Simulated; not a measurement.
# YTlSn: the cost of one run

Program: an electronic-structure code. Level of theory: DFT PBEsol, scalar-relativistic, plane waves, PAW. These are calculated values, not measurements.

1 further run of the same task is left out (set aside as unsound or not needed). Runs told in other sessions of the task aren't counted.

## 1. The starting structure

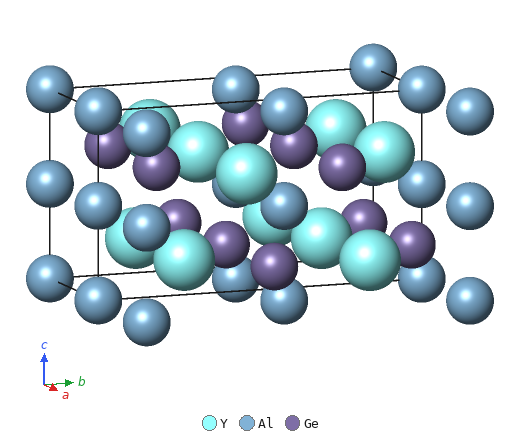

The starting structure, seen slightly off an axis (yttrium light teal, aluminium light blue, germanium purple). 2×1×1 cells are drawn. Atoms on the faces are drawn again on the opposite ones. The cell drawn here is the conventional one.

Coordinates:

```xyz
6
Lattice="2.0118 -5.1604 0.0000 2.0118 5.1604 0.0000 0.0000 0.0000 5.7258" Properties=species:S:1:pos:R:3 pbc="T T T"
Y     2.0118   -1.9698    4.2943
Y     2.0118    1.9698    1.4314
Al    0.0000    0.0000    2.8629
Al    0.0000    0.0000    0.0000
Ge    2.0118    1.0840    4.2943
Ge    2.0118   -1.0840    1.4314
```

It is the result of an earlier relaxation at this level (volume 19.81 Å³/atom; gap on the mesh: none (metal)).

## 2. Swap Al → Tl, Ge → Sn

YTlSn starts from the relaxed positions of YAlGe, with all lengths scaled by 1.067, a guess from tabulated radii.

## 3. Quick check of gap, pressure and forces (YTlSn)

Contents of input.yaml:

```yaml
crystal:
  lattice:
    - [2.1474019902, -5.5083271024, 0.0]
    - [2.1474019902, 5.5083271024, 0.0]
    - [0.0, 0.0, 6.1118580626]
  atoms:
    - { symbol: "Y", position: [0.6908609139, 0.3091390861, 0.75] }
    - { symbol: "Y", position: [0.3091390861, 0.6908609139, 0.25] }
    - { symbol: Tl, position: [0.0, 0.0, 0.5] }
    - { symbol: Tl, position: [0.0, 0.0, 0.0] }
    - { symbol: Sn, position: [0.3949661431, 0.6050338569, 0.75] }
    - { symbol: Sn, position: [0.6050338569, 0.3949661431, 0.25] }
basis:
  ecutwfc: 420
kpoints:
  mp_grid: { grid: [4, 4, 4] }
hamiltonian:
  xc: pbesol
scf:
  occupations: { method: gaussian, width: 0.1 }
output:
  forces: true
  stress: true
  eigenvalues: true
```

The run is started by

```sh
$ dft run input.yaml --threads 1 --pin off --max-ram 2560MiB --backend cpu --events-out ev --progress --plain --runs-dir out
```

**Question.** How long does this run take on 1 thread of Arm Neoverse V2, shared host, and how much memory does it need?

About 7.2 s, with a peak of 0.46 GiB.
